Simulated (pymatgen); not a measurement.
# Neutron powder lines of ErAgGe

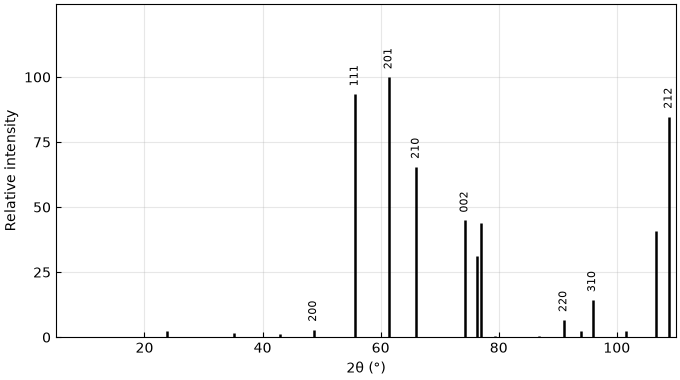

ErAgGe, hexagonal, space group P6̄2m (No. 189), a = 7.063 Å and c = 4.173 Å. The neutron powder pattern was calculated from the crystal structure from 5° to 110° for neutrons of 2.52 Å (kinematic theory, the nuclei alone scatter, the atoms at rest). Lines under 0.5 % of the strongest are left out.

The strongest line is (201) at 2θ = 61.43°, which by Bragg's law belongs to a spacing of 2.467 Å. The next strongest, (111) at 55.73°, reaches 93 % of it. Towards low angles the pattern ends with (100) at 23.77°, from planes 6.117 Å apart. Eight lines reach a fifth of the strongest: (111), (201), (210), (002), (300), (211), (311) and (212).

The nine strongest lines:

| 2θ (°) | d (Å) | hkl | planes | relative intensity |
| --- | --- | --- | --- | --- |
| 55.73 | 2.696 | 111 | 12 | 93 |
| 61.43 | 2.467 | 201 | 12 | 100 |
| 66.05 | 2.312 | 210 | 12 | 66 |
| 74.30 | 2.086 | 002 | 2 | 45 |
| 76.33 | 2.039 | 300 | 6 | 31 |
| 77.08 | 2.022 | 211 | 24 | 44 |
| 95.92 | 1.697 | 310 | 12 | 14 |
| 106.59 | 1.572 | 311 | 24 | 41 |
| 108.87 | 1.549 | 212 | 24 | 85 |

Measured cost: 1.5 s on 1 thread of Arm Neoverse V1, shared host (pymatgen, neutron powder pattern, ErAgGe).
